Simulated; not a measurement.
# Counting the atoms in a cell of K₄Br₂O

K₄Br₂O (space group I4/mmm, No. 139); a = 4.988 Å and c = 15.946 Å. Cell and atoms were relaxed with LDA.

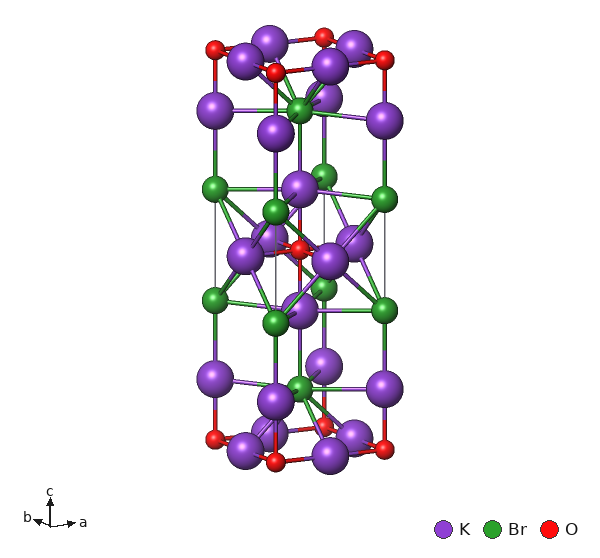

An atom on a face belongs half to this cell, one on an edge a quarter and one at a corner an eighth, since the neighbouring cells share it. That gives:

| element | place | drawn | share of each | atoms |
| --- | --- | --- | --- | --- |
| K | on an edge | 16 | 1/4 | 4 |
| K | on a face | 4 | 1/2 | 2 |
| K | inside | 2 | 1 | 2 |
| Br | on an edge | 8 | 1/4 | 2 |
| Br | inside | 2 | 1 | 2 |
| O | at a corner | 8 | 1/8 | 1 |
| O | inside | 1 | 1 | 1 |

So the cell holds 8 K, 4 Br and 2 O, which is two formula units of K₄Br₂O.

Its volume is 396.68 Å³ and the atoms in it weigh 664.40 u, so the density is 664.40 × 1.6605 / 396.68 = 2.78 g/cm³.

The run says nothing on whether this crystal structure is the stable one.

Measured cost: 87 s on 1 thread of Intel Xeon Platinum 8259CL at 2.50GHz (Skylake/Cascade Lake), shared host (cell relaxation, LDA, K4Br2O, 7 atoms, k-mesh 7×7×7, cutoff 420 eV).
